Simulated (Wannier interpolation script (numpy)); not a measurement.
# How ZrC turns charge current into spin current

ZrC (space group Fm3̄m, No. 225), with a = 4.730 Å. The run is a PBE calculation with spin–orbit coupling in Quantum ESPRESSO; Wannier functions (5 × 5 × 5 k-points) carry it to the 115 × 115 × 115 points of the sum, with Fermi occupations at 300 K. σ^z_xy is the flow along x of spin along z, driven by a field along y. Values are in (ħ/e) S/cm and double in the other common unit, ħ/2e. In this cubic crystal one number holds for every such set of perpendicular axes, up to the sign.

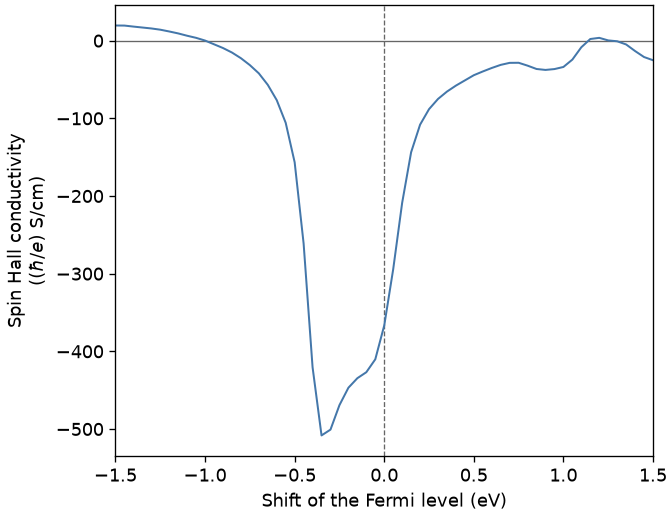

At the Fermi level the spin Hall conductivity is −367 (ħ/e) S/cm. A shift by up to 0.1 eV either way takes it anywhere between −427 and −209 (ħ/e) S/cm. The curve lies farthest from zero at −0.35 eV, with −508 (ħ/e) S/cm. Other potentials or Wannier functions can move such values by a tenth or more. Small kinks in the curve can come from the finite mesh. The shift moves the filling alone; the bands stay those of the pure crystal. The sum holds the intrinsic contribution only, without scattering.

Measured cost of this study's runs, whether or not they are used above (PBE, spin-orbit, ZrC, 2 atoms, cutoff 952.4 eV), on shared hosts:

| program | run | k-mesh | hardware | wall time |
| --- | --- | --- | --- | --- |
| Quantum ESPRESSO's pw.x | SCF | 8×8×8 | 4 MPI ranks of Arm Neoverse V2 | 17 s |
| Quantum ESPRESSO's pw.x | states at fixed density | 5×5×5 | 4 MPI ranks of Arm Neoverse V2 | 85 s |
| Wannier interpolation script | sums over meshes up to 115×115×115 | 5×5×5 | 4 threads of Arm Neoverse V2 | 37 s |

Each time is that of one step. Some steps read the files of earlier runs, which need not all be listed here.
